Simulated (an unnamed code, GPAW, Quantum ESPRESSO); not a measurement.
# Monolayer MgCl2: surface electronic structure, part 8 of 8

Wanted: the bands by layer, the work function or ionisation potential, and valence spectra of monolayer MgCl2.

unnamed code, Quantum ESPRESSO 7.5 and GPAW 26.7.0; DFT, LDA, plane-wave PAW, default files, scalar-relativistic (the session's first sound run).

So far. Step 2 (The crystal that the slab is cut from): At this lattice the functional leaves a pressure of -3.1 GPa, which narrows the bands against the functional's own equilibrium. Step 4 (Layer-resolved bands, DOS and potential): The largest force component on a free atom is 0.078 eV/Å. The relaxation held a dispersion term that this run leaves out, so the two needn't agree; the term doesn't enter the levels.

## Step 10: GPAW with atomic orbitals

This step: DFT, LDA, PAW datasets of GPAW, numerical atomic orbitals (LCAO), scalar-relativistic (GPAW 26.7.0).

An atomic-orbital basis pays off in large cells; this run shows what it costs in accuracy.

File run.py:

```python
import json
import numpy as np
from ase import Atoms
from ase.parallel import paropen
from gpaw import GPAW, PW, FermiDirac, Mixer, MixerDif, setup_paths

atoms = Atoms(['Cl', 'Cl', 'Mg', 'Mg', 'Cl', 'Cl'],
              cell=[[6.058625, 0.0, 0.0], [0.0, 3.454654, 0.0], [0.0, 0.0, 18.554065]],
              scaled_positions=[[0.25, -0.0, 0.595046], [0.75, 0.5, 0.560539], [0.5, 0.0, 0.5], [-0.0, 0.0, 0.5], [0.25, 0.5, 0.439461], [0.75, -0.0, 0.404954]],
              pbc=(True, True, True))
params = dict(mode='lcao',
              xc='LDA',
              kpts={'size': (4, 8, 1), 'gamma': True},
              occupations=FermiDirac(0.02),
              nbands=-10,
              maxiter=200,
              txt='gs.txt',
              basis='dzp',
              h=0.2,
              mixer=Mixer(0.05, 8, 80))
atoms.calc = calc = GPAW(**params)
atoms.get_potential_energy()
ef = calc.get_fermi_level()
nk, ns = len(calc.get_ibz_k_points()), calc.get_number_of_spins()
out = dict(free=atoms.get_potential_energy(force_consistent=True), ef=ef, nel=calc.get_number_of_electrons(), cell=atoms.cell[:], frac=atoms.get_scaled_positions(wrap=False),
           eig=[[calc.get_eigenvalues(k, s) for k in range(nk)] for s in range(ns)], forces=atoms.get_forces(apply_constraint=False))
out['v'] = calc.get_electrostatic_potential().mean(axis=(0, 1))
out['site_potential'] = calc.get_atomic_electrostatic_potentials()
dos = calc.dos(shift_fermi_level=False)
e = ef + np.arange(-30, 12, 0.05)
out['e'], out['dos'] = e - ef, dos.raw_dos(e, width=0.12)
kpts = [[0.5, 0.0, 0.0], [0.4375, 0.0, 0.0], [0.375, 0.0, 0.0], [0.3125, 0.0, 0.0], ..., [0.5, 0.03125, 0.0]]  # list cut here
bands = calc.fixed_density(kpts=kpts, symmetry='off', txt='bands.txt')
out['band_e'] = [[bands.get_eigenvalues(k, s) for k in range(len(kpts))] for s in range(ns)]
bands.write('bands.gpw', mode='all')
with paropen('out.json', 'w') as f:
    json.dump(out, f, default=lambda a: a.tolist())
```

Run with:

```
$ OMP_NUM_THREADS=1 mpirun -n 4 gpaw python run.py > run.log
```

Numbers of over 12 decimals in the logs are rounded to 6 here.

Output:

```text
__  _  _
 | _ |_)|_||  |
 |__||  | ||/\| - 26.7.0

units:  Angstrom and eV
cores:  4
OpenMP: True

Versions:

Paths:

Git-hashes:

OMP_NUM_THREADS: 1

Environment variables:
  GPAW_CPUPY:          False
  GPAW_DEBUG:          False
  GPAW_MPI_BACKEND:    cgpaw
  GPAW_MPI_OPTIONS:    None
  GPAW_NO_C_EXTENSION: False
  GPAW_NO_GPU_MPI:     False
  GPAW_TRACE:          False
  GPAW_USE_GPUS:       False

Input parameters:
  mode=LCAO(),
  basis={'default': 'dzp'},
  h=0.2,
  kpts=MonkhorstPack(size=(4, 8, 1), gamma=True),
  maxiter=200,
  mixer=Pulay(name='pulay', nmaxold=8, beta=0.05, weight=80, sigma=0.015, g_ss=None),
  nbands=-10,
  occupations=Occupations(name='fermi-dirac', width=0.02, fixmagmom=False),
  xc=XC(name='LDA')
   .--------------.
  /|              |
 * |              |
 | |              |
 | |              |
 | |              |
 | |              |
 | |              |
 | |              |
 | |              |
 | |              |
 | | Cl      Cl   |
 | |              |
 Mg|    Mg        |
 | |  Cl          |
 | |              |
 | |        Cl    |
[...]
| .--------------.
 |/              /
 *--------------*

Atoms  # Å, Bohr magnetons
|   | symbol |        x |        y |         z |    initial magnetic moments |
|---|--------|----------|----------|-----------|-----------------------------|
| 0 |     Cl | 1.514656 | 0.000000 | 11.040522 | ( 0.0000,  0.0000,  0.0000) |
| 1 |     Cl | 4.543969 | 1.727327 | 10.400277 | ( 0.0000,  0.0000,  0.0000) |
| 2 |     Mg | 3.029313 | 0.000000 |  9.277033 | ( 0.0000,  0.0000,  0.0000) |
| 3 |     Mg | 0.000000 | 0.000000 |  9.277033 | ( 0.0000,  0.0000,  0.0000) |
| 4 |     Cl | 1.514656 | 1.727327 |  8.153788 | ( 0.0000,  0.0000,  0.0000) |
| 5 |     Cl | 4.543969 | 0.000000 |  7.513543 | ( 0.0000,  0.0000,  0.0000) |

Unit cell  # Å
| periodic |        x |        y |         z |   lengths |    angles |
|----------|----------|----------|-----------|-----------|-----------|
|      yes | 6.058625 | 0.000000 |  0.000000 |  6.058625 | 90.000000 |
|      yes | 0.000000 | 3.454654 |  0.000000 |  3.454654 | 90.000000 |
|      yes | 0.000000 | 0.000000 | 18.554065 | 18.554065 | 90.000000 |

Number of symmetries: 4
Symmetry operations  # r_c * U_cc + t_c -> r_c
|   | kind |            matrix            |
|---|------|------------------------------|
| 0 |  E   |  1, 0, 0,  0, 1, 0,  0, 0, 1 |
| 1 |  σ   |  1, 0, 0,  0,-1, 0,  0, 0, 1 |
| 2 |  C2  | -1, 0, 0,  0, 1, 0,  0, 0,-1 |
| 3 |  i   | -1, 0, 0,  0,-1, 0,  0, 0,-1 |

BZ-sampling:
  Number of BZ points: 32
  Number of IBZ points: 15

  Monkhorst-Pack size: [4, 8, 1]
  Monkhorst-Pack shift: [0.125, 0.0625, 0.0]

K-points  # in reciprocal-cell coordinates
|     |                                coordinates |     weight |
|-----|--------------------------------------------|------------|
|   0 | (  0.00000000,   0.00000000,   0.00000000) | 0.03125000 |
|   1 | (  0.00000000,   0.12500000,   0.00000000) | 0.06250000 |
|   2 | (  0.00000000,   0.25000000,   0.00000000) | 0.06250000 |
|   3 | (  0.00000000,   0.37500000,   0.00000000) | 0.06250000 |
|   4 | (  0.00000000,   0.50000000,   0.00000000) | 0.03125000 |
|   5 | (  0.25000000,   0.00000000,   0.00000000) | 0.06250000 |
|   6 | (  0.25000000,   0.12500000,   0.00000000) | 0.12500000 |
|   7 | (  0.25000000,   0.25000000,   0.00000000) | 0.12500000 |
|   8 | (  0.25000000,   0.37500000,   0.00000000) | 0.12500000 |
|   9 | (  0.25000000,   0.50000000,   0.00000000) | 0.06250000 |
| ... |                                            |            |
[...]
basis functions: 90
Spin-components: 1 (collinear spins)
Bands:           34
Projectors:      30
Spin-degeneracy: 2
Datatype:        <class 'complex'>

  Storage: CPU
  Wave functions: 734_400 bytes (183_600 per core)

Parallelization:
  kpt:    4
  domain: 1
  band:   1

Density:
  Valence electrons: 48.0
  Components: 1
  Grid points: [32 16 92]
  Charge: 0.0  # |e|

Potential:
  Grid points: [32 16 92]

species:
  Cl:
    name:    Chlorine
    Z:       17.0
    valence: 7
    core:    10
    charge:  0.0  # [|e|]
    file:    Cl.LDA.gz
    compensation charges:
      type: gauss
      rc: 0.25  # [Å]
      lmax: 2
    cutoffs:
      filter: 1.40  # [Å]
      core: 1.49  # [Å]
    projectors
    | kind |    occ | energy [eV] | rcut [Å] |
    |------|--------|-------------|----------|
    |   3s |  2.000 |     -20.688 |    0.794 |
    |   3p |  5.000 |      -8.701 |    0.794 |
    |    s |        |       6.523 |    0.794 |
    |    p |        |      18.511 |    0.794 |
    |    d |        |       0.000 |    0.794 |

    LCAO basis set for Cl:
      Name: dzp
      File: Cl.dzp.basis.gz
      Number of radial functions: 5
      Number of spherical harmonics: 13
        l=0, rc=5.1719 Bohr: 3s-sz confined orbital
        l=1, rc=6.2656 Bohr: 3p-sz confined orbital
        l=0, rc=2.8281 Bohr: 3s-dz split-valence wave
        l=1, rc=3.5156 Bohr: 3p-dz split-valence wave
        l=2, rc=6.2656 Bohr: d-type Gaussian polarization
      Number of RI-basis functions 0

  Mg:
    name:    Magnesium
    Z:       12.0
    valence: 10
    core:    2
    charge:  0.0  # [|e|]
    file:    Mg.LDA.gz
[...]
| ... |                                            |            |
|  14 | (  0.50000000,   0.50000000,   0.00000000) | 0.03125000 |

basis functions: 90
Spin-components: 1 (collinear spins)
Bands:           34
Projectors:      30
Spin-degeneracy: 2
Datatype:        <class 'complex'>

  Storage: CPU
  Wave functions: 734_400 bytes (183_600 per core)

Parallelization:
  kpt:    4
  domain: 1
  band:   1

Density:
  Valence electrons: 48.0
  Components: 1
  Grid points: [32 16 92]
  Charge: 0.0  # |e|

Potential:
  Grid points: [32 16 92]

species:
  Cl:
    name:    Chlorine
    Z:       17.0
    valence: 7
    core:    10
    charge:  0.0  # [|e|]
    file:    Cl.LDA.gz
    compensation charges:
      type: gauss
      rc: 0.25  # [Å]
      lmax: 2
    cutoffs:
      filter: 1.40  # [Å]
      core: 1.49  # [Å]
    projectors
    | kind |    occ | energy [eV] | rcut [Å] |
    |------|--------|-------------|----------|
    |   3s |  2.000 |     -20.688 |    0.794 |
    |   3p |  5.000 |      -8.701 |    0.794 |
    |    s |        |       6.523 |    0.794 |
    |    p |        |      18.511 |    0.794 |
    |    d |        |       0.000 |    0.794 |

    LCAO basis set for Cl:
      Name: dzp
      File: Cl.dzp.basis.gz
      Number of radial functions: 5
      Number of spherical harmonics: 13
        l=0, rc=5.1719 Bohr: 3s-sz confined orbital
        l=1, rc=6.2656 Bohr: 3p-sz confined orbital
        l=0, rc=2.8281 Bohr: 3s-dz split-valence wave
        l=1, rc=3.5156 Bohr: 3p-dz split-valence wave
        l=2, rc=6.2656 Bohr: d-type Gaussian polarization
      Number of RI-basis functions 0

  Mg:
    name:    Magnesium
    Z:       12.0
    valence: 10
    core:    2
    charge:  0.0  # [|e|]
    file:    Mg.LDA.gz
    compensation charges:
      type: gauss
      rc: 0.33  # [Å]
      lmax: 2
    cutoffs:
      filter: 1.86  # [Å]
      core: 0.54  # [Å]
    projectors
    | kind |    occ | energy [eV] | rcut [Å] |
    |------|--------|-------------|----------|
    |   2s |  2.000 |     -79.291 |    1.090 |
    |   3s |  2.000 |      -4.782 |    1.090 |
    |   2p |  6.000 |     -46.725 |    1.085 |
    |   3p |  0.000 |      -1.374 |    1.085 |
    |    d |        |       0.000 |    1.037 |

    LCAO basis set for Mg:
      Name: dzp
      File: Mg.dzp.basis.gz
      Number of radial functions: 9
      Number of spherical harmonics: 19
        l=0, rc=2.7969 Bohr: 2s-sz confined orbital
        l=0, rc=9.2344 Bohr: 3s-sz confined orbital
        l=1, rc=3.1406 Bohr: 2p-sz confined orbital
        l=1, rc=12.7188 Bohr: 3p-sz confined orbital
        l=0, rc=1.8125 Bohr: 2s-dz split-valence wave
        l=0, rc=5.5156 Bohr: 3s-dz split-valence wave
        l=1, rc=2.0938 Bohr: 2p-dz split-valence wave
        l=1, rc=7.7969 Bohr: 3p-dz split-valence wave
        l=1, rc=9.2344 Bohr: p-type Gaussian polarization
      Number of RI-basis functions 0

Reference energy: -60930.978567  # eV

eigensolver:
  <gpaw.new.lcao.eigensolver.LCAOEigensolver object at 0x13e092e75ac0>
density mixing:
  Pulay-Mixer
  Linear mixing parameters: 0.05
  Old densities: 8
  Fourier metric: weight=80, sigma=0.015

occupation numbers:
  Fermi-Dirac:
    width: 0.0200  # eV

FastPoissonSolver using
    Stencil: 6*3+1=19 point O(h^6) finite-difference Laplacian
    FFT axes: [np.int64(0), np.int64(1), np.int64(2)]
    FST axes: []

xc functional:
  name: None
interpolation: tri-quintic # 5. degree polynomial

convergence criteria:
- Maximum [total energy] change in last 3 cyles: 0.0005 eV / valence electron
- Maximum integral of absolute [dens]ity change: 0.0001 electrons / valence electron
- Maximum integral of absolute [eigenst]ate change: 4e-08 eV^2 / valence electron
maximum number of iterations: 200

SCF iterations
|iter     |      energy | eigst |  dens |
|---------|-------------|-------|-------|
|iter:   1|  -21.370103 |      c|       |
|iter:   2|  -21.303609 |      c| -1.39 |
|iter:   3|  -21.019790 |      c| -1.42 |
|iter:   4|  -21.009016 |      c| -1.71 |
|iter:   5|  -20.975490 |      c| -1.99 |
|iter:   6|  -20.974548 |      c| -2.56 |
|iter:   7|  -20.974533c|      c| -3.12 |
|iter:   8|  -20.974398c|      c| -3.13 |
|iter:   9|  -20.974393c|      c| -4.01c|

Converged in 9 steps
Energy contributions relative to reference atoms: (reference = -60930.978567)

Energy contributions:
  Kinetic:          34.870731
  Coulomb:         -29.159122
  Zero:              0.377593
  External:          0.000000
  Xc:              -27.063596
  Entropy:          -0.000000
  Spinorbit:         0.000000
  ----------------------------
  Free energy:     -20.974393
  Extrapolated:    -20.974393

dipole moment: (-8.739092, -35.834028, 0.000000)  # |e|*Ang

Fermi level: -1.648
Eigenvalues  # (at kpt = [0.000, 0.000, 0.000])
| band index |      eig [eV] | occ [0-2] |
|------------|---------------|-----------|
|          0 |       -78.678 |     2.000 |
|        ... |               |           |
|         16 |        -7.039 |     2.000 |
|         17 |        -6.685 |     2.000 |
|         18 |        -6.080 |     2.000 |
|         19 |        -5.884 |     2.000 |
|         20 |        -5.867 |     2.000 |
|         21 |        -5.697 |     2.000 |
|         22 |        -4.596 |     2.000 |
|         23 |        -4.494 |     2.000 |
|         24 |         0.180 |     0.000 |
[...]
|         28 |         4.440 |     0.000 |
|         29 |         4.660 |     0.000 |
|         30 |         5.802 |     0.000 |
|         31 |         5.867 |     0.000 |
|        ... |               |           |
|         33 |         6.825 |     0.000 |

Gap: 4.674 eV
Transition (v -> c):
  (s=0, k=0, n=23, [0.00, 0.00, 0.00]) -> (s=0, k=0, n=24, [0.00, 0.00, 0.00])
No difference between direct/indirect transitions

Forces  # eV/Ang
|        x |       y |        z |
|----------|---------|----------|
|  0.00000 | 0.00000 |  0.32828 |  # Cl   0
| -0.00000 | 0.00000 |  0.27715 |  # Cl   1
|  0.00000 | 0.00000 |  0.00000 |  # Mg   2
|  0.00000 | 0.00000 |  0.00000 |  # Mg   3
|  0.00000 | 0.00000 | -0.27715 |  # Cl   4
| -0.00000 | 0.00000 | -0.32828 |  # Cl   5

```

This step gave:

| Property | Result |
| --- | --- |
| free energy | -20.97 eV |
| Fermi energy | -1.648 eV |
| gap on the k-mesh | 4.674 eV |
| ionisation potential, upper face | 7.667 eV |
| upper vacuum level less the lowest empty level (Kohn–Sham affinity) | 2.993 eV |
| ionisation potential, lower face | 7.667 eV |

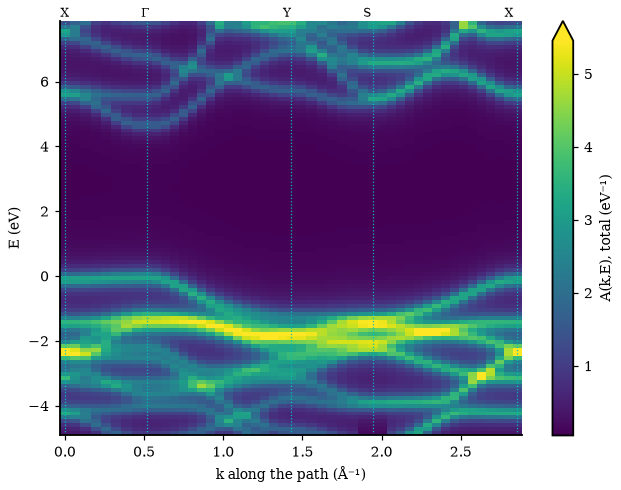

A(k,E), total over k along the path and E. Zero: valence-band maximum.

Peaks of A(k,E) at the labelled points: for each region the eleven nearest the zero at most, each over 6 % of that point's highest, and the highest may be left out; weight and spread sum the levels within three half widths or 0.3 eV, so near peaks share levels. Peaks of the spectral function, the first 40 of 98 rows:

| point | weight on | E (eV) | A (1/eV) | weight near the peak | rms spread of levels (eV) |
| --- | --- | --- | --- | --- | --- |
| X | total | -4.21 | 3.386 | 2 | 0 |
| X | total | -3.13 | 3.712 | 2 | 0 |
| X | total | -2.31 | 6.684 | 4 | 0.022 |
| X | total | -1.45 | 3.627 | 2 | 0 |
| X | total | -0.11 | 3.334 | 2 | 0 |
| X | total | 5.65 | 3.245 | 2 | 0 |
| X | total | 7.53 | 3.354 | 2 | 0 |
| X | top | -4.21 | 0.804 | 0.469 | 0 |
| X | top | -3.13 | 0.994 | 0.53 | 0 |
| X | top | -2.31 | 1.947 | 1.161 | 0.021 |
| X | top | -1.43 | 1.194 | 0.663 | 0 |
| X | top | -0.11 | 1.448 | 0.881 | 0 |
| X | top | 5.65 | 0.598 | 0.365 | 0 |
| X | top | 7.53 | 0.718 | 0.419 | 0 |
| X | middle | -4.21 | 0.908 | 0.548 | 0 |
| X | middle | -3.13 | 0.822 | 0.467 | 0 |
| X | middle | -2.33 | 0.79 | 0.452 | 0.019 |
| X | middle | -1.43 | 0.531 | 0.302 | 0 |
| X | middle | -0.13 | 0.074 | 0.031 | 0 |
| X | middle | 5.65 | 1.197 | 0.742 | 0 |
| X | middle | 7.53 | 1.174 | 0.721 | 0 |
| Γ | total | -3.97 | 2.203 | 2 | 0.192 |
| Γ | total | -3.61 | 2.478 | 3 | 0.305 |
| Γ | total | -3.27 | 2.357 | 2 | 0.182 |
| Γ | total | -2.51 | 2.418 | 2 | 0.177 |
| Γ | total | -2.19 | 2.524 | 2 | 0.177 |
| Γ | total | -1.37 | 5.094 | 4 | 0.136 |
| Γ | total | -0.05 | 3.18 | 2 | 0.051 |
| Γ | total | 4.69 | 1.704 | 1 | 0 |
| Γ | total | 5.57 | 1.735 | 1 | 0 |
| Γ | total | 6.79 | 1.709 | 1 | 0 |
| Γ | total | 7.89 | 1.666 | 1 | 0 |
| Γ | top | -3.97 | 0.631 | 0.582 | 0.192 |
| Γ | top | -3.61 | 0.715 | 0.864 | 0.304 |
| Γ | top | -3.27 | 0.662 | 0.576 | 0.182 |
| Γ | top | -2.51 | 0.532 | 0.406 | 0.177 |
| Γ | top | -2.19 | 0.587 | 0.406 | 0.177 |
| Γ | top | -1.37 | 1.709 | 1.364 | 0.138 |
| Γ | top | -0.05 | 1.378 | 0.882 | 0.051 |
| Γ | top | 4.69 | 0.315 | 0.181 | 0 |

From the valence-band maximum. The planar mean, electrostatic potential by z:

| z (Å) | planar mean, electrostatic potential (eV) |
| --- | --- |
| 0 | 7.67 |
| 1 | 7.67 |
| 2 | 7.67 |
| 3 | 7.67 |
| 4 | 7.67 |
| 5 | 7.67 |
| 6 | 7.57 |
| 7 | 3.54 |
| 8 | -7.16 |
| 9 | -5.68 |
| 10 | -4.18 |
| 11 | -5.57 |
| 12 | 6.80 |
| 13 | 7.65 |
| 14 | 7.67 |
| 15 | 7.67 |
| 16 | 7.67 |
| 17 | 7.67 |
| 18 | 7.67 |

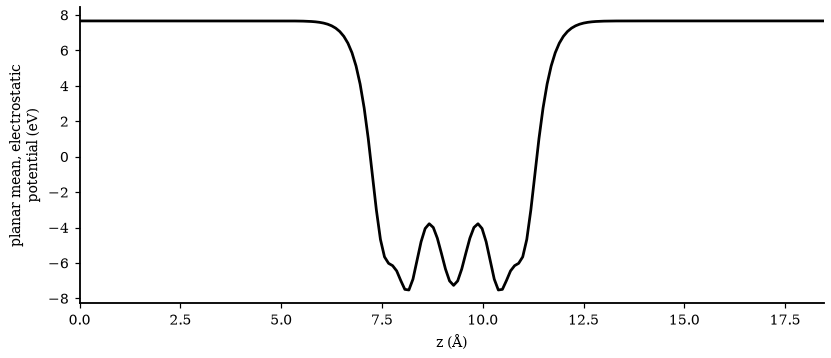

Planar mean, electrostatic potential against z.

The DOS has structure finer than the step of the table below, so its rows give means over 1 eV, whole bins alone (the curve runs from -16.4 to 7.95 eV). Peaks (eV: height): -14.7: 6.64, -13.3: 13.6, -3.9: 4.94, -2.8: 6.34, -1.4: 12.5, 7.0: 4.90, 7.8: 5.65.

DOS against E, zero at the valence-band maximum; means over each step:

| E (eV) | DOS (states/eV/cell) |
| --- | --- |
| -15 | 3.06 |
| -14 | 1.55 |
| -13 | 3.39 |
| -12 | 0 |
| -11 | 0 |
| -10 | 0 |
| -9 | 0 |
| -8 | 0 |
| -7 | 0 |
| -6 | 0.00272 |
| -5 | 2.20 |
| -4 | 4.03 |
| -3 | 4.82 |
| -2 | 6.99 |
| -1 | 4.56 |
| 0 | 1.40 |
| 1 | 0 |
| 2 | 0 |
| 3 | 0 |
| 4 | 0.00295 |
| 5 | 0.691 |
| 6 | 3.17 |
| 7 | 2.49 |

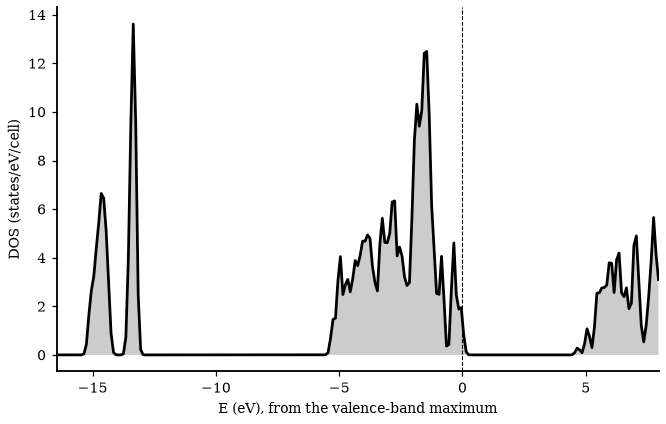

DOS, plotted against E.

Levels are drawn here with a half width of 0.2 eV, so heights of A(k,E) don't compare between steps with other widths.

## Step 11: Cross-check between programs

Each program ran the same cell and functional with its own potentials and basis. Levels are from each run's zero of energy. The LCAO run uses a double-zeta polarised basis, which isn't converged: its levels can miss those of plane waves by tenths of an eV or more, filled ones included.

| quantity | unnamed code | QE | GPAW | GPAW LCAO |
| --- | --- | --- | --- | --- |
| ionisation potential, upper face (eV) | 7.52 | 7.52 | 7.52 | 7.67 |
| level at X (eV) | -2.20 | -2.20 | -2.20 | -2.30 |
| level at X (eV) | -2.16 | -2.16 | -2.16 | -2.30 |
| level at X (eV) | -1.36 | -1.36 | -1.36 | -1.44 |
| level at X (eV) | -0.15 | -0.15 | -0.15 | -0.12 |
| level at Γ (eV) | -1.23 | -1.23 | -1.23 | -1.20 |
| level at Γ (eV) | -1.20 | -1.20 | -1.20 | -1.20 |
| level at Γ (eV) | -0.19 | -0.19 | -0.19 | -0.10 |
| level at Γ (eV) | 0.00 | 0.00 | 0.00 | 0.00 |
| level at Y (eV) | -1.74 | -1.74 | -1.74 | -1.75 |
| level at Y (eV) | -1.72 | -1.72 | -1.73 | -1.71 |
| level at Y (eV) | -1.70 | -1.70 | -1.70 | -1.71 |
| level at Y (eV) | -1.25 | -1.25 | -1.25 | -1.24 |

## Step 12: What came out

```yaml
ionisation_potential: 7.52 eV
electron_affinity_kohn_sham: 2.93 eV
```

The valence top of monolayer MgCl2 lies 7.52 eV below the vacuum and the lowest empty level 2.93 eV. The gap on the path is direct at Γ. The scalar-relativistic gap is 0.67 eV wider than in the crystal as given, the usual direction, since the bands that disperse along the stacking narrow in few sheets; relaxation of the sheet may add to it. At 21.2 eV the valence spectrum has its highest listed peaks within 10.8 eV at 1.5 eV (Cl 3p) and 2.8 eV (Cl 3p). At 1486.7 eV the valence spectrum has its highest listed peaks within 13 eV at 1.5 eV (Cl 3p), 2.9 eV (Cl 3p) and 3.9 eV (Cl 3p), and the deeper Cl 3s line at 13.4 eV is higher still. The shell named is the one with most of the intensity, cross sections included, not always the one with most states there. In the main run, from 1486.7 eV towards hard X-rays the Cl 3s share grows by 31 points, as its cross section falls more slowly with photon energy than those of the shells it gains on. The plane-wave programs agree on the ionisation potential, upper face to 0.01 eV. Over the 12 levels in this table, those of QE differ from the unnamed code's by 0.001 eV on average and 0.002 eV at most, matching each to the nearest level within 0.3 eV. Over the 12 levels in this table, those of GPAW differ from the unnamed code's by 0.001 eV on average and 0.002 eV at most, matching each to the nearest level within 0.3 eV. Over the 12 levels in this table, those of GPAW LCAO differ from the unnamed code's by 0.043 eV on average and 0.138 eV at most, matching each to the nearest level within 0.3 eV. The structure comes from a computed Materials Project entry, not from a measurement. The affinity uses the Kohn–Sham gap, which is too small, so the true affinity is lower and the true ionisation potential usually higher.

[Logs are printed without paths, hosts, clocks, repeated set-up lines and the standing remarks that a program may print on its own settings, such as how far it seeks lower states.]

[Hosts, paths, dates, database ids (printed as entryN), source tags and the programs' standing remarks are cut or masked in the printed files.]

[Maps of the electrostatic potential energy from the unnamed code leave out the sawtooth potential of an applied field or a dipole correction, so their vacuum need not be flat; work functions include it.]
